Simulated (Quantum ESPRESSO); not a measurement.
# NdClO: which magnetic order is lowest, part 2 of 2

Wanted: the moments of NdClO and the energy of each order that was tried.

Quantum ESPRESSO 7.5; PBE; plane waves with SSSP 1.3 efficiency PBE potentials, no spin-orbit coupling.

So far, absolute magnetization (μB): step 2 (start 1: ferro ++) 6.41.

## 3. Run 2, typed as antiferro +−

The input, pw.in:

```
&CONTROL
  calculation = 'scf'
  prefix = 'pwscf'
  outdir = './tmp'
  pseudo_dir = './pseudo'
  disk_io = 'nowf'
/
&SYSTEM
  ibrav = 0
  nat = 6
  ntyp = 4
  ecutwfc = 55
  ecutrho = 550
  nbnd = 37
  occupations = 'smearing'
  smearing = 'fd'
  degauss = 0.00999582
  nspin = 2
  starting_magnetization(1) = 0.2143
  starting_magnetization(2) = -0.2143
  starting_magnetization(3) = 0
  starting_magnetization(4) = 0
/
&ELECTRONS
  conv_thr = 1.2d-08
  electron_maxstep = 150
  mixing_beta = 0.3
  diago_david_ndim = 4
/
ATOMIC_SPECIES
Nd1   144.2420 Nd.paw.z_14.atompaw.wentzcovitch.v1.2.upf
Nd2   144.2420 Nd.paw.z_14.atompaw.wentzcovitch.v1.2.upf
Cl     35.4500 cl_pbe_v1.4.uspp.F.UPF
O      15.9990 O.pbe-n-kjpaw_psl.0.1.UPF
CELL_PARAMETERS bohr
   7.5929195687    0.0000000000    0.0000000000
   0.0000000000    7.5929195687    0.0000000000
   0.0000000000    0.0000000000   12.8161225772
ATOMIC_POSITIONS crystal
Nd1     0.0000000000    0.5000000000    0.1800000000
Nd2     0.5000000000    0.0000000000    0.8200000000
Cl      0.0000000000    0.5000000000    0.6400000000
Cl      0.5000000000    0.0000000000    0.3600000000
O       0.0000000000    0.0000000000    0.0000000000
O       0.5000000000    0.5000000000    0.0000000000
K_POINTS automatic
6 6 6 0 0 0
```

The run is started by

```sh
> OMP_NUM_THREADS=1 mpirun -n 2 pw.x -nk 2 -in pw.in > pw.out
```

The program printed:

```text
[banner, memory and clock lines left out]
Program PWSCF v.7.5 starts

     file Nd.paw.z_14.atompaw.wentzcovitch.v1.2.upf: wavefunction(s)  6S 0P 5D 0D 0F renormalized
     file Nd.paw.z_14.atompaw.wentzcovitch.v1.2.upf: wavefunction(s)  6S 0P 5D 0D 0F renormalized
     file O.pbe-n-kjpaw_psl.0.1.UPF: wavefunction(s)  2P renormalized
     Message from routine setup:
     using ibrav=0 with symmetry is DISCOURAGED, use correct ibrav instead

     bravais-lattice index     =            0
     lattice parameter (alat)  =       7.5929  a.u.
     unit-cell volume          =     738.8806 (a.u.)^3
     number of atoms/cell      =            6
     number of atomic types    =            4
     number of electrons       =        54.00
     number of Kohn-Sham states=           37
     kinetic-energy cutoff     =      55.0000  Ry
     charge density cutoff     =     550.0000  Ry
     scf convergence threshold =      1.2E-08
     mixing beta               =       0.3000
     number of iterations used =            8  plain     mixing
     Exchange-correlation= SLA  PW   PBX  PBC
                           (   1   4   3   4   0   0   0)

     celldm(1)=   7.592920  celldm(2)=   0.000000  celldm(3)=   0.000000
     celldm(4)=   0.000000  celldm(5)=   0.000000  celldm(6)=   0.000000

     crystal axes: (cart. coord. in units of alat)
               a(1) = (   1.000000   0.000000   0.000000 )
               a(2) = (   0.000000   1.000000   0.000000 )
               a(3) = (   0.000000   0.000000   1.687904 )

     reciprocal axes: (cart. coord. in units 2 pi/alat)
               b(1) = (  1.000000  0.000000  0.000000 )
               b(2) = (  0.000000  1.000000  0.000000 )
               b(3) = (  0.000000  0.000000  0.592451 )

     PseudoPot. # 1 for Nd read from file:
     Nd.paw.z_14.atompaw.wentzcovitch.v1.2.upf
     Pseudo is Projector augmented-wave + core cor, Zval = 14.0

     PseudoPot. # 2 for Nd read from file:
     Nd.paw.z_14.atompaw.wentzcovitch.v1.2.upf
     Pseudo is Projector augmented-wave + core cor, Zval = 14.0

     PseudoPot. # 3 for Cl read from file:
     cl_pbe_v1.4.uspp.F.UPF
     Pseudo is Ultrasoft + core correction, Zval =  7.0

     PseudoPot. # 4 for O  read from file:
     O.pbe-n-kjpaw_psl.0.1.UPF
     Pseudo is Projector augmented-wave + core cor, Zval =  6.0

     atomic species   valence    mass     pseudopotential
     Nd1              14.00   144.24200     Nd( 1.00)
     Nd2              14.00   144.24200     Nd( 1.00)
     Cl                7.00    35.45000     Cl( 1.00)
     O                 6.00    15.99900     O ( 1.00)

     Starting magnetic structure
     atomic species   magnetization
     Nd1             0.214
     Nd2            -0.214
     Cl              0.000
     O               0.000

      8 Sym. Ops. (no inversion) found ( 4 have fractional translation)

   Cartesian axes

     site n.     atom                  positions (alat units)
         1        Nd1    tau(   1) = (   0.0000000   0.5000000   0.3038228  )
         2        Nd2    tau(   2) = (   0.5000000   0.0000000   1.3840816  )
         3        Cl     tau(   3) = (   0.0000000   0.5000000   1.0802588  )
         4        Cl     tau(   4) = (   0.5000000   0.0000000   0.6076456  )
         5        O      tau(   5) = (   0.0000000   0.0000000   0.0000000  )
         6        O      tau(   6) = (   0.5000000   0.5000000   0.0000000  )

     number of k points=    40  Fermi-Dirac smearing, width (Ry)=  0.0100
                       cart. coord. in units 2pi/alat
        k(    1) = (   0.0000000   0.0000000   0.0000000), wk =   0.0046296
        k(    2) = (   0.0000000   0.0000000   0.0987418), wk =   0.0092593
        k(    3) = (   0.0000000   0.0000000   0.1974835), wk =   0.0092593
        k(    4) = (   0.0000000   0.0000000  -0.2962253), wk =   0.0046296
        k(    5) = (   0.0000000   0.1666667   0.0000000), wk =   0.0185185
        [... 35 further k-points ...]

     Dense  grid:   161015 G-vectors     FFT dimensions: (  60,  60,  96)

     Smooth grid:    40689 G-vectors     FFT dimensions: (  36,  36,  64)

     Generating pointlists ...
     new r_m :   0.2413 (alat units)  1.8325 (a.u.) for type    1
     new r_m :   0.2413 (alat units)  1.8325 (a.u.) for type    2
     new r_m :   0.3175 (alat units)  2.4105 (a.u.) for type    3
     new r_m :   0.2413 (alat units)  1.8325 (a.u.) for type    4

     Initial potential from superposition of free atoms

     starting charge      53.9876, renormalised to      54.0000

     negative rho (up, down):  1.468E-02 1.468E-02
     Starting wfcs are   80 randomized atomic wfcs
     Checking if some PAW data can be deallocated...

     Self-consistent Calculation

     iteration #  1     ecut=    55.00 Ry     beta= 0.30
     Davidson diagonalization with overlap
     ethr =  1.00E-02,  avg # of iterations =  1.0

     negative rho (up, down):  1.480E-02 1.480E-02

     total energy              =   -1225.11017919 Ry
     estimated scf accuracy    <       1.94834480 Ry

     total magnetization       =     0.86 Bohr mag/cell
     absolute magnetization    =     6.14 Bohr mag/cell

     iteration #  2     ecut=    55.00 Ry     beta= 0.30
     Davidson diagonalization with overlap
     ethr =  3.61E-03,  avg # of iterations =  4.3

     negative rho (up, down):  1.480E-02 1.480E-02

     total energy              =   -1223.81257257 Ry
     estimated scf accuracy    <      33.79654476 Ry

     total magnetization       =    -4.23 Bohr mag/cell
     absolute magnetization    =     4.89 Bohr mag/cell

     [... further iterations left out ...]

     iteration # 64     ecut=    55.00 Ry     beta= 0.30
     Davidson diagonalization with overlap
     ethr =  2.96E-11,  avg # of iterations =  4.2

     negative rho (up, down):  1.453E-02 1.453E-02

     total energy              =   -1225.71148565 Ry
     estimated scf accuracy    <       0.00000003 Ry

     total magnetization       =     0.00 Bohr mag/cell
     absolute magnetization    =     6.22 Bohr mag/cell

     iteration # 65     ecut=    55.00 Ry     beta= 0.30
     Davidson diagonalization with overlap
     ethr =  2.96E-11,  avg # of iterations =  1.0

     negative rho (up, down):  1.453E-02 1.453E-02

     Magnetic moment per site  (integrated on atomic sphere of radius R)
     atom   1 (R=0.241)  charge=  9.5465  magn=  2.8989
     atom   2 (R=0.241)  charge=  9.5459  magn= -2.8972
     atom   3 (R=0.317)  charge=  6.6993  magn=  0.0068
     atom   4 (R=0.317)  charge=  6.6993  magn= -0.0073
     atom   5 (R=0.241)  charge=  6.2250  magn=  0.0009
     atom   6 (R=0.241)  charge=  6.2250  magn=  0.0009

     End of self-consistent calculation

     [... lines left out ...]
     the Fermi energy is    10.4573 ev

!    total energy              =   -1225.71148567 Ry
     estimated scf accuracy    <          2.7E-09 Ry
     smearing contrib. (-TS)   =      -0.04738002 Ry
     internal energy E=F+TS    =   -1225.66410564 Ry

     The total energy is F=E-TS. E is the sum of the following terms:
     one-electron contribution =     -91.34758971 Ry
     hartree contribution      =      86.98686009 Ry
     xc contribution           =     -62.39177970 Ry
     ewald contribution        =    -280.38815750 Ry
     one-center paw contrib.   =    -878.52343882 Ry

     total magnetization       =     0.00 Bohr mag/cell
     absolute magnetization    =     6.22 Bohr mag/cell

     convergence has been achieved in  65 iterations
```

Run time: 16 min. Hardware: 2 MPI ranks of Intel Xeon 6975P-C (Granite Rapids), shared host; peak memory 1.9 GiB; 32 min of CPU time.

Spin moment in the atom's sphere by atom:

| atom | spin moment in the atom's sphere (μB) |
| --- | --- |
| Nd1 | 2.90 |
| Nd2 | -2.90 |
| Cl3 | 0.01 |
| Cl4 | -0.01 |
| O5 | 0.00 |
| O6 | 0.00 |

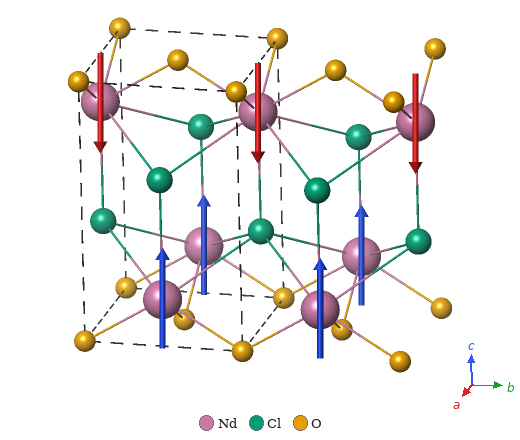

Spin moment in the atom's sphere as arrows, the longest 2.90 μB. Up and down stand for the sign. Arrows give size and sign along the axis of quantisation, drawn up and down the page. The two directions have two colours. 1×2×1 cells are drawn. Some periodic images of atoms are drawn too.

This step gave:

| Quantity | Value |
| --- | --- |
| smearing term TS | 0.6446 eV |
| magnetization | 0 μB |
| absolute magnetization | 6.218 μB |
| final state | antiferromagnetic |

## 4. Start 3: no spin polarisation

pw.in: that of step 3 with these lines changed.

```diff
@@ -10,3 +10,3 @@
   nat = 6
-  ntyp = 4
+  ntyp = 3
   ecutwfc = 55
@@ -17,7 +17,2 @@
   degauss = 0.00999582
-  nspin = 2
-  starting_magnetization(1) = 0.2143
-  starting_magnetization(2) = -0.2143
-  starting_magnetization(3) = 0
-  starting_magnetization(4) = 0
 /
@@ -30,4 +25,3 @@
 ATOMIC_SPECIES
-Nd1   144.2420 Nd.paw.z_14.atompaw.wentzcovitch.v1.2.upf
-Nd2   144.2420 Nd.paw.z_14.atompaw.wentzcovitch.v1.2.upf
+Nd    144.2420 Nd.paw.z_14.atompaw.wentzcovitch.v1.2.upf
 Cl     35.4500 cl_pbe_v1.4.uspp.F.UPF
@@ -39,4 +33,4 @@
 ATOMIC_POSITIONS crystal
-Nd1     0.0000000000    0.5000000000    0.1800000000
-Nd2     0.5000000000    0.0000000000    0.8200000000
+Nd      0.0000000000    0.5000000000    0.1800000000
+Nd      0.5000000000    0.0000000000    0.8200000000
 Cl      0.0000000000    0.5000000000    0.6400000000
```

The program printed:

```text
     [... lines left out ...]
Program PWSCF v.7.5 starts
     [... lines left out ...]
     number of atoms/cell      =            6
     [... lines left out ...]
     number of electrons       =        54.00
     number of Kohn-Sham states=           37
     kinetic-energy cutoff     =      55.0000  Ry
     charge density cutoff     =     550.0000  Ry
     scf convergence threshold =      1.2E-08
     [... lines left out ...]
     16 Sym. Ops., with inversion, found ( 8 have fractional translation)
     [... lines left out ...]
     number of k points=    40  Fermi-Dirac smearing, width (Ry)=  0.0100
     [... lines left out ...]
     iteration # 17     ecut=    55.00 Ry     beta= 0.30
     [... lines left out ...]
     the Fermi energy is    11.0692 ev
!    total energy              =   -1225.51276894 Ry
     estimated scf accuracy    <          2.8E-09 Ry
     smearing contrib. (-TS)   =      -0.12795605 Ry
     [... lines left out ...]
     convergence has been achieved in  17 iterations
```

The job ended after 2.7 min (2 MPI ranks; peak memory 1.8 GiB).

Numbers from this step:

* smearing term TS: 1.741 eV
* final state: non-magnetic (no spin polarisation)

## 5. What a mistake does

As a test, an input with a fault in it is run.

pw.in: that of step 4 with these lines changed.

```diff
@@ -13,3 +13,3 @@
   ecutrho = 550
-  nbnd = 37
+  nbnd = 40
   occupations = 'smearing'
@@ -17,6 +17,9 @@
   degauss = 0.00999582
-/
+  nspin = 2
+  starting_magnetization(1) = 0.2143
+  starting_magnetization(2) = 0
+  starting_magnetization(3) = 0
 &ELECTRONS
   conv_thr = 1.2d-08
-  electron_maxstep = 150
+  electron_maxstep = 100
   mixing_beta = 0.3
@@ -28,6 +31,6 @@
 O      15.9990 O.pbe-n-kjpaw_psl.0.1.UPF
-CELL_PARAMETERS bohr
-   7.5929195687    0.0000000000    0.0000000000
-   0.0000000000    7.5929195687    0.0000000000
-   0.0000000000    0.0000000000   12.8161225772
+CELL_PARAMETERS angstrom
+   4.0180000000    0.0000000000    0.0000000000
+   0.0000000000    4.0180000000    0.0000000000
+   0.0000000000    0.0000000000    6.7820000000
 ATOMIC_POSITIONS crystal
```

The program printed:

```text
     [... lines left out ...]
Program PWSCF v.7.5 starts
     Error in routine  read_namelists (1):
      bad line in namelist &system: "&ELECTRONS" (error could be in the previous line)
 %%%%%%%%%%%%%%%%%%%%%%%%%%%%%%%%%%%%%%%%%%%%%%%%%%%%%%%%%%%%%%%%%%%%%%%%%%%%%%
     stopping ...
```

It took 0.63 s on 2 MPI ranks; peak memory 0.05 GiB.

The input was rejected at the start.

The program's message: “read_namelists (1): bad line in namelist &system: "&ELECTRONS" (error could be in the previous line)”

The fault put into the input: a namelist without its slash.

## 6. The states side by side

An order is kept where moments of 0.15 μB or more survive with the typed signs; meshes match where a doubled cell samples the same k points as the first cell.

Orders:

| start | final state | typed order kept | energy over the lowest (meV a seeded atom) | largest site moment (μB) | net moment (μB a cell of the first run) | mesh matched | CPU time (s) |
| --- | --- | --- | --- | --- | --- | --- | --- |
| ferro ++ | ferromagnetic | yes | 0 | 2.915 | 6 | yes | 817.1 |
| antiferro +- | antiferromagnetic | yes | 32.74 | 2.899 | 0 | yes | 1907 |
| no spin polarisation | non-magnetic | - | 1385 | 0 | 0 | yes | 322.8 |

## 7. What came out

```yaml
lowest_state_found: ferromagnetic (from ferro ++)
largest_site_moment: 2.92 μB
next_state_with_moments: antiferromagnetic, 32.7 meV a seeded atom higher
state_without_moments: 1385 meV a seeded atom higher
```

**Reading.** Forming the moments gains more than four times the spread of the orders, as local moments do. The smearing terms TS of the orders run from 299 to 322 meV a seeded atom, so the differences would change at a smaller width: an order with a larger TS is lowered more by the smearing. Only these 3 starts were compared; other wavevectors, canted and longer-period orders were not. Open 4f shells have many stationary orbital fillings, so the state need not be the lowest, and spin-only moments miss the orbital part. Without a U the 4f states are treated as itinerant, which they seldom are. Energies are free energies at an electronic temperature of 1580 K, which lowers moments and differences where the moments are itinerant.

[Logs and program files are shortened in this print: banners, set-up blocks, solver, clock and traceback lines can be left out without a mark of their own.]

[Logs are printed without paths, hosts, clocks, repeated set-up lines and the standing remarks that a program may print on its own settings, such as how far it seeks lower states.]

[Hosts, paths, dates, database ids (printed as entryN), source tags and the programs' standing remarks are cut or masked in the printed files.]

[Where a cell is said to come from a database of computed structures, the database is the Materials Project.]
